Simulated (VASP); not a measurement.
# Mg: molecular dynamics, part 3 of 3

Aim: follow Mg in time and read averages from the run. The start is a computed cell from the Materials Project.

VASP 6.6.1, plane waves and PAW; the level of theory is named at each step.

So far. Step 2 (Relax the host): The run ended after 3 ionic steps, 0.023 eV below its first step, once forces and stress met EDIFFG = -0.02.

### Step 3. Molecular dynamics (continued)

Level of this step: molecular dynamics on a force field learned on the fly from LDA, most frames from the fitted field; plane waves and PAW (Mg) (VASP).

The trajectory, sampled:

```csv
time (fs),T (K),potential (meV/atom)
2.0,2000,0.0
164.0,1490,169.6
340.0,2350,251.6
504.0,2383,329.0
666.0,2007,288.2
830.0,1959,331.0
1006.0,2191,341.3
1168.0,2305,203.0
1332.0,1893,276.7
1494.0,2062,370.4
1670.0,1908,348.5
1834.0,2138,341.6
1996.0,2311,354.5
2160.0,2115,373.3
2336.0,1879,339.4
2500.0,2408,421.8
```

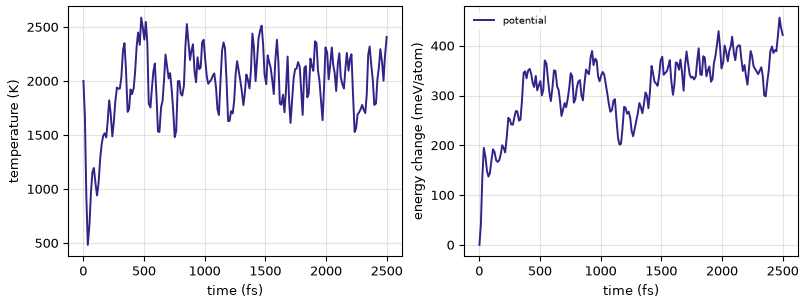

Temperature and energies against time.

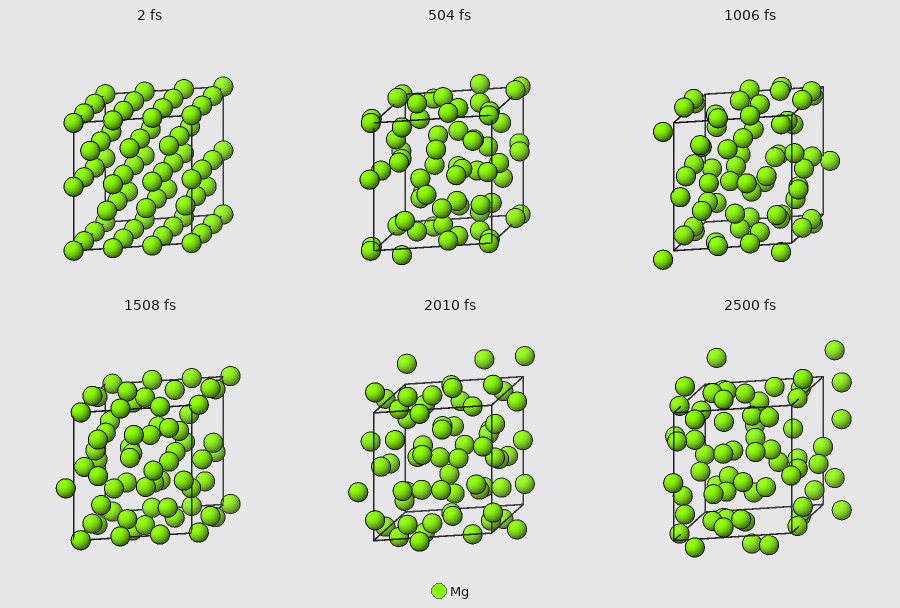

6 frames of the run.

Mean square displacement at the end: Mg 7.4 Å².

Positions (Å) at 2500.0 fs:

```xyz
36
Lattice="9.396 0.000 0.000 -4.698 8.137 0.000 0.000 0.000 10.138" Properties=species:S:1:pos:R:3 pbc="T T T"
Mg   -0.330    3.899    6.061
Mg   -1.780    3.818    8.586
Mg    0.818    1.681    7.064
Mg    2.370    0.318    8.632
Mg    3.004    3.034    5.800
Mg    0.352    5.614    0.241
Mg    3.136    8.001    7.496
Mg    4.058    2.576    8.300
Mg    4.654    5.253    6.224
Mg    0.391    0.078    4.662
Mg    6.214    3.104    6.331
Mg    3.705    5.829    3.249
Mg   -1.748    6.527    6.617
Mg    3.580    2.638    2.653
Mg    1.601    5.677    5.716
Mg    3.148    0.460    4.001
Mg    4.882    0.484    6.939
Mg    2.702    8.092    4.618
Mg    0.715    2.068    3.149
Mg   -0.616    5.660    4.196
Mg   -3.387    7.788    1.418
Mg    0.858    7.833    2.596
Mg    1.587    4.287    2.219
Mg   -1.096    7.476    0.613
Mg    7.299    2.618    3.353
Mg    6.190    4.677    4.174
Mg    6.108    4.509    1.192
Mg    8.105    0.560    1.812
Mg    1.816    2.183    0.048
Mg    4.682    6.338    9.062
Mg   -0.442    1.349    9.659
Mg    2.018    4.263    8.402
Mg    3.782    4.191    0.442
Mg    1.964    7.879   10.018
Mg   -0.910    3.743    1.073
Mg    5.133    1.959    0.664
```

Numbers from this step:

```
electronic cycles                          : 818
electrons                                  : 72
mean temperature over the second half      : 2043 K
mean potential energy over the second half : -1.444 eV/atom
first principles steps                     : 87
```

Second half of the stage. The pair distribution g(r), Mg-Mg by r; read off at these points:

```
r (Å)  pair distribution g(r), Mg-Mg
2.000                              0
2.250                         0.0760
2.500                          0.804
2.750                           1.96
2.871                           2.41
3.000                           2.04
3.250                           1.64
3.500                           1.05
3.750                           0.77
4.000                          0.635
4.250                          0.606
4.500                          0.711
4.750                          0.945
5.000                           1.08
5.250                           1.19
5.500                           1.24
5.750                           1.10
```

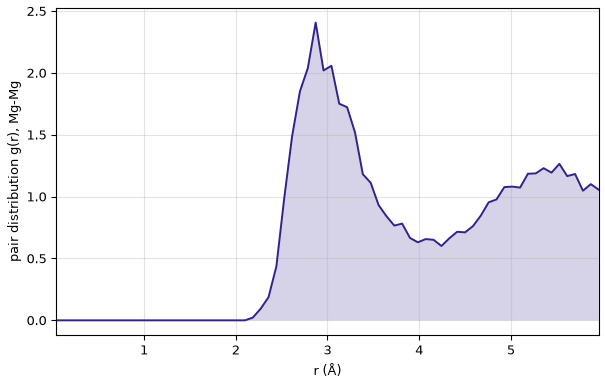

Pair distribution g(r), Mg-Mg, plotted against r.

Beyond half the shortest lattice vector, 4.7 Å, g(r) counts periodic images.

From every step, with the plain mean of all displacements taken off; figures from the saved frames alone differ a little. Table of mean square displacement, Mg by time:

| time (fs) | mean square displacement, Mg (Å²) |
| --- | --- |
| 250 | 0.305 |
| 500 | 0.646 |
| 750 | 1.14 |
| 1000 | 0.661 |
| 1250 | 0.274 |
| 1500 | 0.666 |
| 1750 | 2.11 |
| 2000 | 4.20 |
| 2250 | 5.55 |

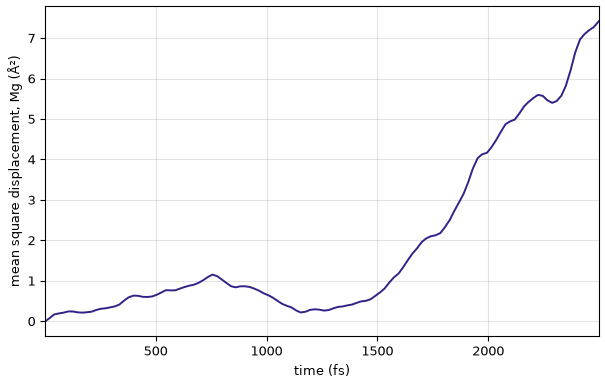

Mean square displacement, Mg against time.

Root mean square errors on the training set, last refits. Fit errors, by row:

| energy (eV/atom) | force (eV/Å) | stress (kbar) |
| --- | --- | --- |
| 0.001326 | 0.02017 | 1.082 |
| 0.001365 | 0.02083 | 1.09 |
| 0.001341 | 0.0213 | 1.103 |
| 0.001332 | 0.02134 | 1.101 |
| 0.001357 | 0.02141 | 1.1 |

### Step 4. Molecular dynamics, bad settings

Contents of INCAR:

```
SYSTEM = Mg
PREC = Normal
ENCUT = 220
EDIFF = 1E-04
NELM = 3
ISMEAR = -1
SIGMA = 0.1723
LREAL = Auto
ALGO = Fast
GGA = CA
NBANDS = 64
LWAVE = .FALSE.
LCHARG = .FALSE.
KPAR = 4
LASPH = .TRUE.
IBRION = 0
NSW = 30
POTIM = 2
TEBEG = 600
MDALGO = 1
ANDERSEN_PROB = 0
ISYM = 0
NWRITE = 1
NELMIN = 2
```

Contents of POSCAR:

```
Mg
1.0
    9.3958637892      0.0000000000      0.0000000000
   -4.6979318946      8.1370567320      0.0000000000
    0.0000000000      0.0000000000     10.1383132656
Mg
36
Direct
    0.2222222222      0.1111111111      0.7500000000
    0.2222222222      0.4444444444      0.7500000000
    0.2222222222      0.7777777778      0.7500000000
    0.5555555556      0.1111111111      0.7500000000
    0.5555555556      0.4444444444      0.7500000000
    0.5555555556      0.7777777778      0.7500000000
    0.8888888889      0.1111111111      0.7500000000
    0.8888888889      0.4444444444      0.7500000000
    0.8888888889      0.7777777778      0.7500000000
    0.0000000000      0.0000000000      0.5000000000
    0.0000000000      0.3333333333      0.5000000000
    0.0000000000      0.6666666667      0.5000000000
    0.3333333333      0.0000000000      0.5000000000
    0.3333333333      0.3333333333      0.5000000000
    0.3333333333      0.6666666667      0.5000000000
    0.6666666667      0.0000000000      0.5000000000
    0.6666666667      0.3333333333      0.5000000000
    0.6666666667      0.6666666667      0.5000000000
    0.1111111111      0.2222222222      0.2500000000
    0.1111111111      0.5555555556      0.2500000000
    0.1111111111      0.8888888889      0.2500000000
    0.4444444444      0.2222222222      0.2500000000
    0.4444444444      0.5555555556      0.2500000000
    0.4444444444      0.8888888889      0.2500000000
    0.7777777778      0.2222222222      0.2500000000
    0.7777777778      0.5555555556      0.2500000000
    0.7777777778      0.8888888889      0.2500000000
    0.0000000000      0.0000000000      0.0000000000
    0.0000000000      0.3333333333      0.0000000000
    0.0000000000      0.6666666667      0.0000000000
    0.3333333333      0.0000000000      0.0000000000
    0.3333333333      0.3333333333      0.0000000000
    0.3333333333      0.6666666667      0.0000000000
    0.6666666667      0.0000000000      0.0000000000
    0.6666666667      0.3333333333      0.0000000000
    0.6666666667      0.6666666667      0.0000000000
```

Contents of KPOINTS:

```
Automatic mesh
0
Gamma
2 2 2
0 0 0
```

PAW data sets: Mg (LDA family, release 64).

On the command line:

```console
$ mpirun -np 4 vasp_std
```

The log of the run:

```text
[banner, memory and clock lines left out]
running    4 mpi-ranks, on    1 nodes
[...]
LDA part: xc-table for (Slater(with rela. corr.)+CA(PZ))
 , standard interpolation
 POSCAR, INCAR and KPOINTS ok, starting setup
[...]
prediction of wavefunctions initialized - no I/O
 entering main loop
       N       E                     dE             d eps       ncg     rms          rms(c)
DAV:   1     0.173093162580E+02    0.17309E+02   -0.12348E+04  1024   0.412E+02
DAV:   2    -0.611984847522E+02   -0.78508E+02   -0.72722E+02  1216   0.686E+01
DAV:   3    -0.649401491916E+02   -0.37417E+01   -0.35929E+01  1288   0.121E+01
|                                                                             |
|           W    W    AA    RRRRR   N    N  II  N    N   GGGG   !!!           |
|           W    W   A  A   R    R  NN   N  II  NN   N  G    G  !!!           |
|           W    W  A    A  R    R  N N  N  II  N N  N  G       !!!           |
|           W WW W  AAAAAA  RRRRR   N  N N  II  N  N N  G  GGG   !            |
|           WW  WW  A    A  R   R   N   NN  II  N   NN  G    G                |
|           W    W  A    A  R    R  N    N  II  N    N   GGGG   !!!           |
|                                                                             |
|     The electronic self-consistency was not achieved in the given           |
|     number of steps (NELM). The forces and other quantities evaluated       |
|     might not be reliable so examine the results carefully. If you find     |
|     spurious results, we suggest increasing NELM, if you were close to      |
|     convergence or switching to a different ALGO or adjusting the           |
|     density mixing parameters otherwise.                                    |
|                                                                             |

      1 T=   600. E= -.62225599E+02 F= -.64940149E+02 E0= -.64034528E+02  EK= 0.27145E+01 SP= 0.00E+00 SK= 0.00E+00
[...]
|     The electronic self-consistency was not achieved in the given           |
[... from here on, the cycles between the ionic steps are left out ...]
      2 T=   597. E= -.61897059E+02 F= -.64598579E+02 E0= -.63686731E+02  EK= 0.27015E+01 SP= 0.00E+00 SK= 0.00E+00
[...]
|     The electronic self-consistency was not achieved in the given           |
      3 T=   589. E= -.61897357E+02 F= -.64560674E+02 E0= -.63648447E+02  EK= 0.26633E+01 SP= 0.00E+00 SK= 0.00E+00
      5 T=   556. E= -.61897168E+02 F= -.64413157E+02 E0= -.63500262E+02  EK= 0.25160E+01 SP= 0.00E+00 SK= 0.00E+00
      7 T=   505. E= -.61896945E+02 F= -.64181322E+02 E0= -.63267275E+02  EK= 0.22844E+01 SP= 0.00E+00 SK= 0.00E+00
      9 T=   440. E= -.61896590E+02 F= -.63885142E+02 E0= -.62969747E+02  EK= 0.19886E+01 SP= 0.00E+00 SK= 0.00E+00
     11 T=   366. E= -.61896211E+02 F= -.63550831E+02 E0= -.62634131E+02  EK= 0.16546E+01 SP= 0.00E+00 SK= 0.00E+00
     13 T=   290. E= -.61895749E+02 F= -.63208811E+02 E0= -.62290897E+02  EK= 0.13131E+01 SP= 0.00E+00 SK= 0.00E+00
     15 T=   220. E= -.61895338E+02 F= -.62890695E+02 E0= -.61971685E+02  EK= 0.99536E+00 SP= 0.00E+00 SK= 0.00E+00
     17 T=   161. E= -.61895092E+02 F= -.62625398E+02 E0= -.61705497E+02  EK= 0.73031E+00 SP= 0.00E+00 SK= 0.00E+00
     19 T=   119. E= -.61894974E+02 F= -.62435031E+02 E0= -.61514376E+02  EK= 0.54006E+00 SP= 0.00E+00 SK= 0.00E+00
     21 T=    97. E= -.61895032E+02 F= -.62331617E+02 E0= -.61410389E+02  EK= 0.43658E+00 SP= 0.00E+00 SK= 0.00E+00
     23 T=    93. E= -.61895246E+02 F= -.62315507E+02 E0= -.61393860E+02  EK= 0.42026E+00 SP= 0.00E+00 SK= 0.00E+00
     25 T=   106. E= -.61895572E+02 F= -.62376054E+02 E0= -.61454155E+02  EK= 0.48048E+00 SP= 0.00E+00 SK= 0.00E+00
     27 T=   132. E= -.61895944E+02 F= -.62494345E+02 E0= -.61572349E+02  EK= 0.59840E+00 SP= 0.00E+00 SK= 0.00E+00
     29 T=   166. E= -.61896269E+02 F= -.62647149E+02 E0= -.61725165E+02  EK= 0.75088E+00 SP= 0.00E+00 SK= 0.00E+00
     30 T=   184. E= -.61896415E+02 F= -.62729077E+02 E0= -.61807121E+02  EK= 0.83266E+00 SP= 0.00E+00 SK= 0.00E+00
[...]
prediction of wavefunctions
 wavefunctions rotated
```

Run time: 3.5 min. Hardware: 4 MPI ranks of Intel Xeon Platinum 8175M at 2.50GHz (Skylake/Cascade Lake), shared host; peak memory 1.4 GiB.

Parts of OUTCAR (step 4):

```text
 k-point     1 :       0.0000    0.0000    0.0000
  band No.  band energies     occupation
    ...
     26       2.1451      1.94631
     27       2.1796      1.93481
     28       2.2163      1.91994
     29       2.2452      1.90599
     30       2.8899      0.64936
     31       2.9701      0.46381
     32       3.0032      0.39881
     33       3.0291      0.35302
     34       3.0545      0.31212
     35       3.0737      0.28399
    ...

 POSITION                                       TOTAL-FORCE (eV/Angst)
 -----------------------------------------------------------------------------------
      1.42794      0.82149      7.46317         0.316784      0.352959      0.181217
     -0.14018      3.69085      7.63556         0.264050     -0.298399     -0.211045
     -1.49094      6.52398      7.71168        -0.198094     -0.348009      0.159529
      4.77758      0.84396      7.41550        -0.230548      0.213581      0.416485
      3.37333      3.50597      7.77391        -0.192010      0.133970     -0.596221
      1.64109      6.06499      7.70333        -0.262656      0.321451     -0.023054
      7.76785      0.68492      7.58625         0.193506      0.516068     -0.041083
      6.40843      3.66386      7.55172        -0.452618     -0.059357      0.085946
      4.69324      6.39317      7.52257         0.069841     -0.366947      0.097825
      9.20789      0.23974      4.89937         0.257050     -0.569130      0.194044
      7.77551      2.80041      4.98266         0.078303     -0.158107      0.127696
      6.09765      5.28806      5.01345        -0.001397      0.219120      0.305857
     -1.71588      7.88444      5.13226         0.104997      0.626350     -0.019117
      1.46665      2.65479      5.12364         0.179145      0.101683     -0.109570
[...]
-----------------------------------------------------------------------------------
    total drift:                                0.001258      0.000710     -0.001070

  FREE ENERGIE OF THE ION-ELECTRON SYSTEM (eV)
  ---------------------------------------------------
  free  energy   TOTEN  =       -62.7290768024 eV

  energy  without entropy=      -60.8851647942  energy(sigma->0) =      -61.80712080

[... 6 parts as in an earlier step ...]

[... 9 further parts left out ...]
[key lines of the parts left out:]
E-fermi :   2.7637
```

Some steps ended short of EDIFF, so their forces, and the trajectory built on them, are unreliable. The fault in the input: too few electronic steps.

### Step 5. What came out

```json
{"stage 1 (nhc, 2000 to 2000 K)": "mean temperature over the second half 2043 K"}
```

What this shows: Over the second half of the last stage the temperature averages 2043 K, against a target of 2000 K at its end. The stage lasts 2498 fs, and over its second half the mean square displacements average 3.3 Å² for Mg. The run is short and the cell small, so averages carry sampling noise and a crystal can overheat past its melting point. The potential energy still drifts in the second half, so the structure has not settled and the averages are not those of equilibrium. Pair distances beyond half the cell's width count periodic images.

[Lines on the potential files, build, host, timing and source positions are cut from VASP's logs without a mark.]

[Logs are printed without paths, hosts, clocks, repeated set-up lines and the standing remarks that a program may print on its own settings, such as how far it seeks lower states.]

[Hosts, paths, dates, database ids (printed as entryN), source tags and the programs' standing remarks are cut or masked in the printed files.]

[Runs that stopped without an error message from VASP are left out.]
